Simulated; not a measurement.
# How λ of InTe changes with the meshes

InTe, cubic, space group Fm3̄m (No. 225), with a = 6.166 Å. Computed with PBEsol. λ is the coupling constant of electrons and phonons, and the mesh of the coupling is the one on which the scattering of electrons was summed.

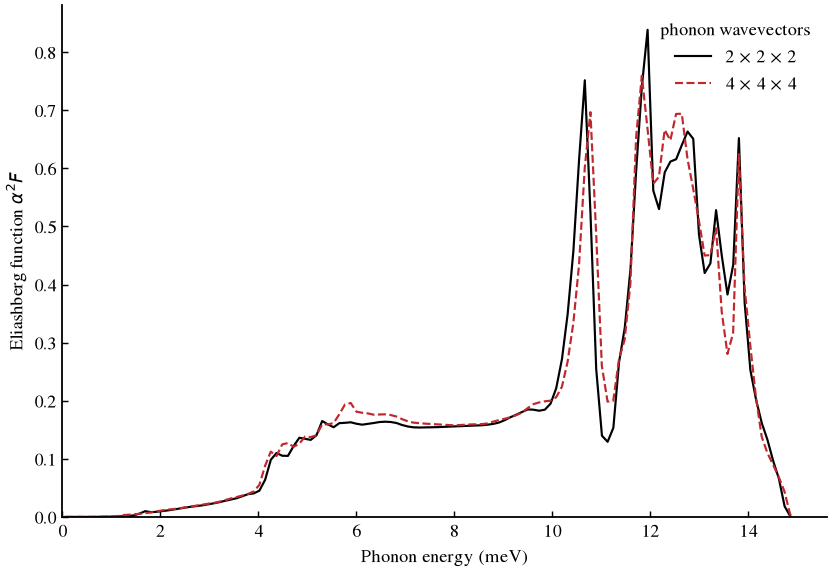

```
phonon wavevectors      k-points  mesh of the coupling      λ  resistivity at 300 K (μΩ cm)
         2 × 2 × 2     6 × 6 × 6          12 × 12 × 12  0.632                          19.3
         4 × 4 × 4  12 × 12 × 12          16 × 16 × 16  0.647                          19.5
```

From the coarser to the finer set of meshes λ goes from 0.632 to 0.647, a change of 2.3 %. The meshes of electrons and phonons grow together, so the change belongs to both. Halving the mesh of the coupling within the last run changes λ by 6 %, so it is settled no better than that. How far the last value still is from that of endlessly fine meshes can't be read off these runs.

What the underlying runs cost (DFPT phonons and electron-phonon coupling, PBEsol, InTe, 2 atoms, cutoff 420 eV), all on 4 threads of Arm Neoverse V1, shared host:

| k-mesh | q-mesh | dense mesh | wall time |
| --- | --- | --- | --- |
| 6×6×6 | 2×2×2 | 12×12×12 | 60 s |
| 12×12×12 | 4×4×4 | 16×16×16 | 15 min |
